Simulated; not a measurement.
Take the following structure.

```
W S
1.0
     3.18000    0.00000    0.00000
    -1.59000    2.75396    0.00000
     0.00000    0.00000   12.50000
W S
2 4
Direct
  0.33333 0.66667 0.25000
  0.66667 0.33333 0.75000
  0.33333 0.66667 0.62500
  0.66667 0.33333 0.12500
  0.33333 0.66667 0.87500
  0.66667 0.33333 0.37500
```

Give a crystallographic description of this input.

It has the composition WS₂. The atoms follow space group P6_3/mmc (No. 194); the Bravais lattice is primitive hexagonal. Type of structure: 2H molybdenite (MoS₂) type. The cell has 6 atoms, namely 2 W, 4 S. The polyhedra are WS6 trigonal prisms; they share edges. W bonds to six S in a trigonal prismatic arrangement at 2.41 Å. S sits among three W in a trigonal pyramidal arrangement at 2.41 Å. Not all metal-metal contacts are counted. The bonds build WS2 layers parallel to (001).

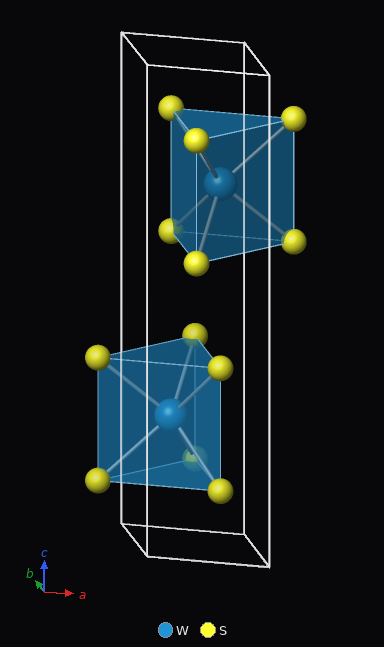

Shown here is a polyhedral view of the crystal, taken slightly off an axis. One conventional unit cell is framed, with atoms on its boundary repeated. A few atoms beyond the faces are included. Colours: tungsten blue, sulfur yellow.

Its origin is a structure as deposited in the Crystallography Open Database. Earlier steps of the study may have refined or changed the cell and positions. It was the input of a calculation with the program.

The PBE+D3(BJ) single point behind this (6 atoms in its input) took 1 s (wall time) on 2 threads of Intel Xeon Platinum 8581C (Emerald Rapids), with a peak memory of 0.45 GiB. The command was `dft run input.yaml --threads 2 --pin off --max-ram 5120MiB --backend cpu --events-out ev --progress --plain --runs-dir out`. The host was shared, and the program was a development build.
